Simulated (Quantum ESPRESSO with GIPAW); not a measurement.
# Reading a static ¹⁹F powder pattern: ZnF₂

ZnF₂ in the orthorhombic space group Pbcn. GIPAW with PBEsol, as programmed for Quantum ESPRESSO, gave the shielding tensors, after the atoms had been relaxed in the given cell. A straight line, fitted to 13 measured shifts of other solids with a scatter of 7.2 ppm, turns shielding into shift; the zero is CFCl₃. The plot shows what the F site would give in a powder that doesn't spin, from the shielding tensor alone; couplings to other nuclei are left out, and 0.91 ppm of broadening is added. The tensor is scaled by the slope of the line, as the shift is.

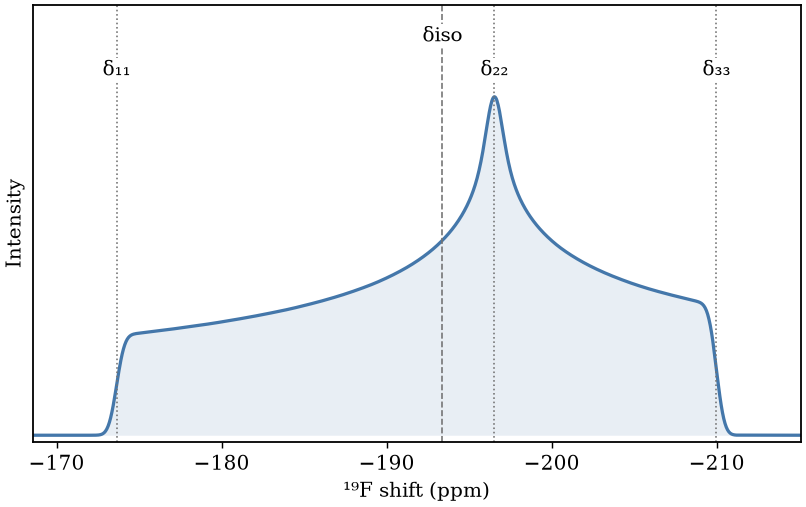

Each F atom has three Zn at 1.99 to 2.08 Å. The pattern begins at δ₁₁ = −173.6 ppm, peaks at δ₂₂ = −196.5 ppm and ends at δ₃₃ = −210.0 ppm: the shifts with the field along each of the tensor's own axes. The span is 36.4 ppm. Fast spinning at the magic angle would gather all this into one line at the mean, −193.4 ppm. NMR of ZnF₂ has been measured on another structure (P4₂/mnm).

Values given without a source come from calculations.

Wall times in the study that this comes from, which may hold more runs than are used here (PBEsol, ZnF2, 12 atoms, k-mesh 5×4×5, cutoff 55 Ry), all on 4 MPI ranks of Arm Neoverse V1, shared host:

| program | run | wall time |
| --- | --- | --- |
| Quantum ESPRESSO's pw.x | SCF | 2 min |
| Quantum ESPRESSO's gipaw.x | NMR shieldings | 28 min |

Each time is that of one step. Some steps read the files of earlier runs, which need not all be listed here.

[This study's Quantum ESPRESSO runs used a patched development version (8.0dev).]
